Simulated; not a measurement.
System ZrBr (space group R-3m, No. 166); source of the atomic positions: a calculation's input that goes back to an entry of the Crystallography Open Database (an earlier step may have relaxed or displaced it).

```
CELL_PARAMETERS angstrom
3.50310 0.00000 0.00000
-1.75155 3.03378 0.00000
0.00000 0.00000 28.07100
ATOMIC_POSITIONS crystal
Zr 0.00000 0.00000 0.20920
Zr 0.66667 0.33333 0.12413
Br 0.33333 0.66667 0.05837
Br 0.33333 0.66667 0.27497
Zr 0.66667 0.33333 0.54253
Zr 0.33333 0.66667 0.45747
Br 0.00000 0.00000 0.39170
Br 0.00000 0.00000 0.60830
Zr 0.33333 0.66667 0.87587
Zr 0.00000 0.00000 0.79080
Br 0.66667 0.33333 0.72503
Br 0.66667 0.33333 0.94163
```

Describe the stacking along c, with columns A (0, 0), B (1/3, 2/3), C (2/3, 1/3) of the hexagonal mesh.

Br(B) – Zr(C) – Zr(A) – Br(B) – Br(A) – Zr(B) – Zr(C) – Br(A) – Br(C) – Zr(A) – Zr(B) – Br(C) (twelve layers in 28.07 Å).

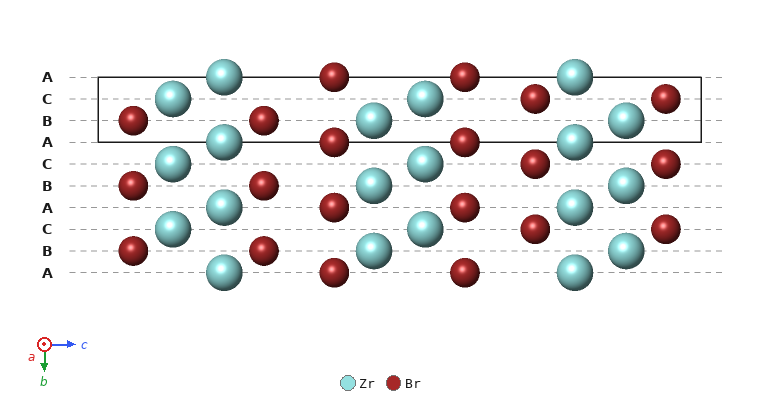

Projection along an edge of the hexagonal mesh, stacking direction c to the right. The dashed lines mark the three columns A (0, 0), B (1/3, 2/3) and C (2/3, 1/3). The sequence starts with the first layer at or above the cell's origin.

The PBE single point behind this (4 atoms in its input) took 23 s (wall time) on 2 threads (processor not recorded). The program was a development build.
